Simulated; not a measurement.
## TiO2: molecular dynamics

TiO2, computed with RKS PBE/6-31G*.

The geometry comes from this level: r2SCAN-D4/def2-TZVP.

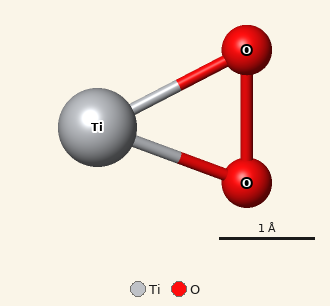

**Figure 1.** The input geometry (ball-and-stick view, seen at a tilt). Sticks mark near contacts. Bond lengths as drawn: O–O 1.46 Å and O–Ti 1.78 Å.

Input:
```yaml
crystal:
  periodic: [false, false, false]
  atoms:
    - {symbol: Ti, position_ang: [0.248554, -1.043386, -0.141293]}
    - {symbol: O, position_ang: [-0.673732, 0.331044, 0.511952]}
    - {symbol: O, position_ang: [0.425178, 0.712342, -0.370659]}
basis:
  gaussian: {orbitals: "6-31G*"}
hamiltonian: {xc: {name: PBE}}
md: {timestep: 0.5 fs, n_steps: 15, ensemble: nvt_nose_hoover, temperature: 1500, initial_velocities: maxwell_boltzmann, seed: 776}
scf: {omitted_lower_state_checks: [starts]}
```

Launch command:
```bash
dft run in.yaml --threads 4 --pin off --events-out ev --progress --plain --max-ram 3916MiB
```

What the program printed:
```
Functional definition: PBE
  name "PBE"
  cite "Perdew, Burke & Ernzerhof, Phys. Rev. Lett. 77, 3865 (1996) doi:10.1103/PhysRevLett.77.3865"
  parent pbe
  parameter kappa = 0.804
  parameter beta = 0.06672455060314922
  exchange = pbe_x(kappa = kappa, mu = beta*pi^2/3)
  correlation = pbe_c(beta = beta)
these checks for a lower state are left out or cut short: starts
672 factors; their error is unknown
mean field evaluation 1: about -27149.7169 eV, gradient 1.4e2 eV
mean field evaluation 2: about -26182.1755 eV, gradient 5.4e2 eV
mean field evaluation 4: about -26862.6406 eV, gradient 4.4e2 eV
mean field evaluation 8: about -27191.2481 eV, gradient 9.5e-1 eV
mean field evaluation 16: about -27194.4044 eV, gradient 9.1e-4 eV
mean field -27194.40436804 eV, -999.3759274960 hartree, gradient 2.2e-5 eV, S^2 0.000000; 0 other end points of the search recorded, 0 dependent functions left out
the calculation of the forces begins
reference -27194.40441253 eV, -999.3759291310 hartree; 19, 19 occupied and 47, 47 virtual orbitals, 672 factors
md step     0: t =     0.00 fs  T =  1500.0 K  F+E_penalty+E_count = -27194.40436804 eV  E_kin = 0.193890 eV  conserved = -27194.21047804 eV  (79 SCF iters)
these checks for a lower state are left out or cut short: starts, cluster_reference, orbital_swaps, neighbouring_geometries, increment
672 factors; their error is unknown
mean field -27194.40352302 eV, -999.3758964424 hartree, gradient 1.6e-5 eV, S^2 0.000000; 0 other end points of the search recorded, 0 dependent functions left out
[... from here on the field's lines of each further geometry are left out, up to the last ...]
md step     1: t =     0.50 fs  T =  1493.5 K  F+E_penalty+E_count = -27194.40352302 eV  E_kin = 0.193054 eV  conserved = -27194.21046876 eV  (38 SCF iters)
md step     2: t =     1.00 fs  T =  1468.0 K  F+E_penalty+E_count = -27194.40020787 eV  E_kin = 0.189752 eV  conserved = -27194.21045559 eV  (38 SCF iters)
md step     3: t =     1.50 fs  T =  1424.7 K  F+E_penalty+E_count = -27194.39460168 eV  E_kin = 0.184163 eV  conserved = -27194.21043917 eV  (38 SCF iters)
md step     4: t =     2.00 fs  T =  1365.6 K  F+E_penalty+E_count = -27194.38693744 eV  E_kin = 0.176518 eV  conserved = -27194.21042029 eV  (38 SCF iters)
md step     5: t =     2.50 fs  T =  1292.7 K  F+E_penalty+E_count = -27194.37749017 eV  E_kin = 0.167093 eV  conserved = -27194.21039967 eV  (38 SCF iters)
md step     6: t =     3.00 fs  T =  1208.4 K  F+E_penalty+E_count = -27194.36656524 eV  E_kin = 0.156192 eV  conserved = -27194.21037803 eV  (38 SCF iters)
md step     7: t =     3.50 fs  T =  1115.1 K  F+E_penalty+E_count = -27194.35448725 eV  E_kin = 0.144140 eV  conserved = -27194.21035596 eV  (38 SCF iters)
md step     8: t =     4.00 fs  T =  1015.5 K  F+E_penalty+E_count = -27194.34159000 eV  E_kin = 0.131270 eV  conserved = -27194.21033410 eV  (39 SCF iters)
md step     9: t =     4.50 fs  T =   912.2 K  F+E_penalty+E_count = -27194.32820711 eV  E_kin = 0.117915 eV  conserved = -27194.21031290 eV  (39 SCF iters)
md step    10: t =     5.00 fs  T =   807.7 K  F+E_penalty+E_count = -27194.31466421 eV  E_kin = 0.104400 eV  conserved = -27194.21029279 eV  (39 SCF iters)
md step    11: t =     5.50 fs  T =   704.3 K  F+E_penalty+E_count = -27194.30127202 eV  E_kin = 0.091036 eV  conserved = -27194.21027403 eV  (39 SCF iters)
md step    12: t =     6.00 fs  T =   604.3 K  F+E_penalty+E_count = -27194.28832073 eV  E_kin = 0.078113 eV  conserved = -27194.21025688 eV  (39 SCF iters)
md step    13: t =     6.50 fs  T =   509.8 K  F+E_penalty+E_count = -27194.27607570 eV  E_kin = 0.065894 eV  conserved = -27194.21024179 eV  (39 SCF iters)
md step    14: t =     7.00 fs  T =   422.5 K  F+E_penalty+E_count = -27194.26477316 eV  E_kin = 0.054615 eV  conserved = -27194.21022874 eV  (40 SCF iters)
the calculation of the forces begins
reference -27194.25466304 eV, -999.3704259390 hartree; 19, 19 occupied and 47, 47 virtual orbitals, 672 factors
these checks for a lower state are left out or cut short: starts
672 factors; their error is unknown
mean field -27194.25461811 eV, -999.3704242876 hartree, gradient 2.3e-5 eV, S^2 0.000000; 0 other end points of the search recorded, 0 dependent functions left out
the calculation of the forces begins
reference -27194.25466304 eV, -999.3704259390 hartree; 19, 19 occupied and 47, 47 virtual orbitals, 672 factors
md step    15: t =     7.50 fs  T =   344.1 K  F+E_penalty+E_count = -27194.25461811 eV  E_kin = 0.044482 eV  conserved = -27194.21021785 eV  (41 SCF iters)
```

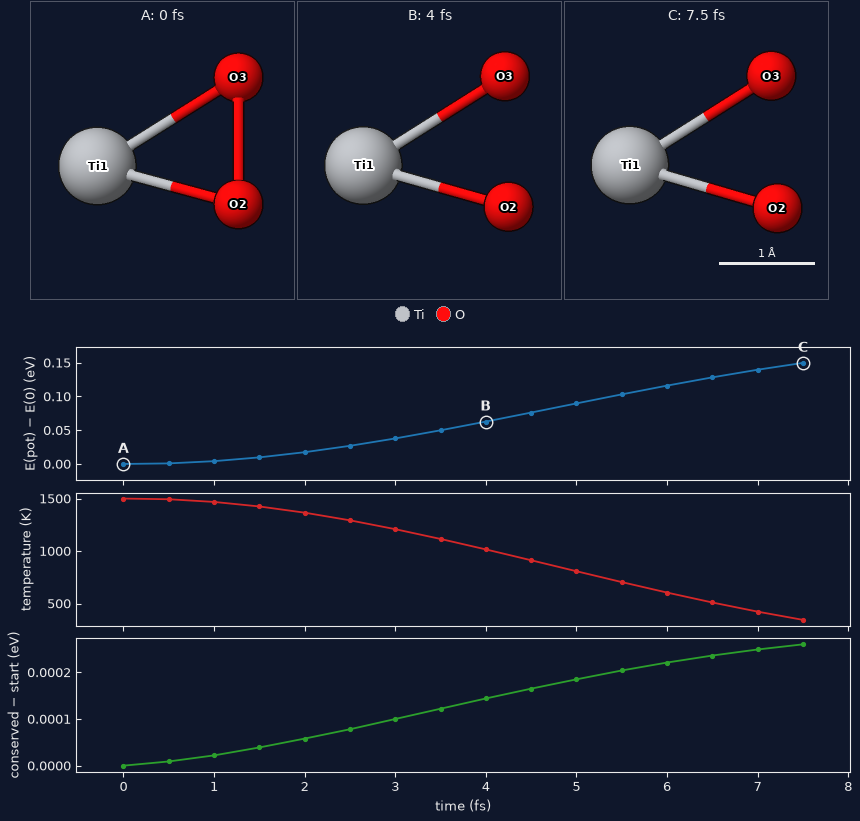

**Figure 2.** Frames of the molecular dynamics (ball-and-stick, seen at an oblique angle) above the curves, on which the letters mark them. The trajectory kept here has 16 frames over 7.5 fs. The temperature starts at 1500 K, ranges from 344 to 1500 K and averages 665 K over the second half. The potential energy ends 0.150 eV above its first value. The conserved quantity stays within 0.00026 eV. After an unweighted best fit of the last frame on the first, the root-mean-square displacement is 0.05 Å.

```
Total energy: -27194.25466304 eV, -999.3704259390 hartree
Atom 0 at     0.260580    -1.055826    -0.150094 Å, force    -0.949136     1.897589     0.647311 eV/Å
Atom 1 at    -0.729290     0.375173     0.553300 Å, force     1.887251    -1.190652    -1.420475 eV/Å
Atom 2 at     0.444756     0.705434    -0.385676 Å, force    -0.938115    -0.706937     0.773164 eV/Å
Dipole moment:     0.118812    -0.482877    -0.068359 e Å
Checks for a lower state left out: starts
```

Trajectory as extended XYZ (Å, eV, eV/Å), 16 frames, from step=0 to step=15:
```
3
Properties=species:S:1:pos:R:3:forces:R:3 step=0 time_fs=0.0 energy=-27194.40437 temperature=1500.0
Ti    0.2486   -1.0434   -0.1413   -0.0442   0.1857   0.0252
O    -0.6737    0.3310    0.5120   -0.1079  -0.1380   0.0918
O     0.4252    0.7123   -0.3707    0.1521  -0.0478  -0.1170
3
Properties=species:S:1:pos:R:3:forces:R:3 step=1 time_fs=0.5 energy=-27194.40352 temperature=1493.5
Ti    0.2495   -1.0446   -0.1420   -0.1391   0.3774   0.0897
O    -0.6783    0.3346    0.5154    0.0997  -0.2475  -0.0655
O     0.4269    0.7123   -0.3720    0.0393  -0.1298  -0.0242
3
Properties=species:S:1:pos:R:3:forces:R:3 step=2 time_fs=1.0 energy=-27194.40021 temperature=1468.0
Ti    0.2505   -1.0458   -0.1427   -0.2291   0.5603   0.1510
O    -0.6829    0.3382    0.5188    0.2988  -0.3516  -0.2165
O     0.4286    0.7123   -0.3733   -0.0697  -0.2087   0.0655
3
Properties=species:S:1:pos:R:3:forces:R:3 step=3 time_fs=1.5 energy=-27194.39460 temperature=1424.7
Ti    0.2514   -1.0469   -0.1434   -0.3142   0.7334   0.2088
O    -0.6874    0.3417    0.5221    0.4883  -0.4500  -0.3602
O     0.4302    0.7122   -0.3746   -0.1741  -0.2834   0.1514
3
Properties=species:S:1:pos:R:3:forces:R:3 step=4 time_fs=2.0 energy=-27194.38694 temperature=1365.6
Ti    0.2524   -1.0480   -0.1440   -0.3941   0.8960   0.2632
O    -0.6918    0.3452    0.5254    0.6674  -0.5425  -0.4961
O     0.4319    0.7120   -0.3759   -0.2733  -0.3535   0.2329
3
Properties=species:S:1:pos:R:3:forces:R:3 step=5 time_fs=2.5 energy=-27194.37749 temperature=1292.7
Ti    0.2533   -1.0491   -0.1447   -0.4688   1.0474   0.3140
O    -0.6962    0.3485    0.5287    0.8355  -0.6292  -0.6236
O     0.4335    0.7119   -0.3772   -0.3667  -0.4183   0.3095
3
Properties=species:S:1:pos:R:3:forces:R:3 step=6 time_fs=3.0 energy=-27194.36657 temperature=1208.4
Ti    0.2542   -1.0501   -0.1453   -0.5383   1.1872   0.3614
O    -0.7004    0.3518    0.5318    0.9922  -0.7099  -0.7424
O     0.4351    0.7116   -0.3784   -0.4539  -0.4773   0.3811
3
Properties=species:S:1:pos:R:3:forces:R:3 step=7 time_fs=3.5 energy=-27194.35449 temperature=1115.1
Ti    0.2550   -1.0510   -0.1460   -0.6026   1.3151   0.4053
O    -0.7044    0.3549    0.5348    1.1373  -0.7848  -0.8525
O     0.4365    0.7113   -0.3795   -0.5347  -0.5303   0.4472
3
Properties=species:S:1:pos:R:3:forces:R:3 step=8 time_fs=4.0 energy=-27194.34159 temperature=1015.5
Ti    0.2558   -1.0519   -0.1466   -0.6618   1.4308   0.4458
O    -0.7083    0.3580    0.5377    1.2706  -0.8539  -0.9537
O     0.4380    0.7109   -0.3806   -0.6088  -0.5769   0.5079
3
Properties=species:S:1:pos:R:3:forces:R:3 step=9 time_fs=4.5 energy=-27194.32821 temperature=912.2
Ti    0.2566   -1.0527   -0.1472   -0.7161   1.5342   0.4831
O    -0.7120    0.3609    0.5405    1.3923  -0.9174  -1.0459
O     0.4393    0.7104   -0.3816   -0.6762  -0.6168   0.5628
3
Properties=species:S:1:pos:R:3:forces:R:3 step=10 time_fs=5.0 energy=-27194.31466 temperature=807.7
Ti    0.2574   -1.0535   -0.1477   -0.7657   1.6253   0.5173
O    -0.7155    0.3637    0.5431    1.5024  -0.9755  -1.1294
O     0.4405    0.7098   -0.3826   -0.7367  -0.6498   0.6121
3
Properties=species:S:1:pos:R:3:forces:R:3 step=11 time_fs=5.5 energy=-27194.30127 temperature=704.3
Ti    0.2581   -1.0541   -0.1483   -0.8107   1.7041   0.5486
O    -0.7188    0.3663    0.5455    1.6011  -1.0283  -1.2042
O     0.4416    0.7092   -0.3834   -0.7904  -0.6758   0.6556
3
Properties=species:S:1:pos:R:3:forces:R:3 step=12 time_fs=6.0 energy=-27194.28832 temperature=604.3
Ti    0.2588   -1.0547   -0.1488   -0.8514   1.7706   0.5771
O    -0.7218    0.3688    0.5477    1.6887  -1.0760  -1.2705
O     0.4426    0.7084   -0.3841   -0.8374  -0.6947   0.6934
3
Properties=species:S:1:pos:R:3:forces:R:3 step=13 time_fs=6.5 energy=-27194.27608 temperature=509.8
Ti    0.2594   -1.0552   -0.1492   -0.8878   1.8250   0.6029
O    -0.7246    0.3711    0.5498    1.7654  -1.1188  -1.3285
O     0.4434    0.7075   -0.3847   -0.8776  -0.7062   0.7256
3
Properties=species:S:1:pos:R:3:forces:R:3 step=14 time_fs=7.0 energy=-27194.26477 temperature=422.5
Ti    0.2600   -1.0555   -0.1497   -0.9204   1.8673   0.6263
O    -0.7271    0.3732    0.5517    1.8315  -1.1570  -1.3784
O     0.4442    0.7065   -0.3853   -0.9111  -0.7103   0.7521
3
Properties=species:S:1:pos:R:3:forces:R:3 step=15 time_fs=7.5 energy=-27194.25462 temperature=344.1
Ti    0.2606   -1.0558   -0.1501   -0.9491   1.8976   0.6473
O    -0.7293    0.3752    0.5533    1.8873  -1.1907  -1.4205
O     0.4448    0.7054   -0.3857   -0.9381  -0.7069   0.7732
```

Key numbers:

- outcome: finished
- mean temperature over the second half: 665 K
- trajectory: 15 steps, 7.5 fs
- ensemble: nvt_nose_hoover
- temperature in the input: 1500 K
- time step: 0.5 fs
- potential energy (last step): −27194.2547 eV
- SCF solution under orbital rotations (last step): stable
- largest force (length of the vector) (last step): 2.645 eV/Å
- dipole moment (last step): 2.41 D
- hardware: 4 threads of Arm Neoverse V1, 95 GiB of memory available, shared host
- wall time: 11 s (CPU time 37 s)
- peak memory: 0.23 GiB

Remarks:

So short a trajectory is not equilibrated. The temperature stays far from the 1500 K of the thermostat over the second half: the run isn't equilibrated.
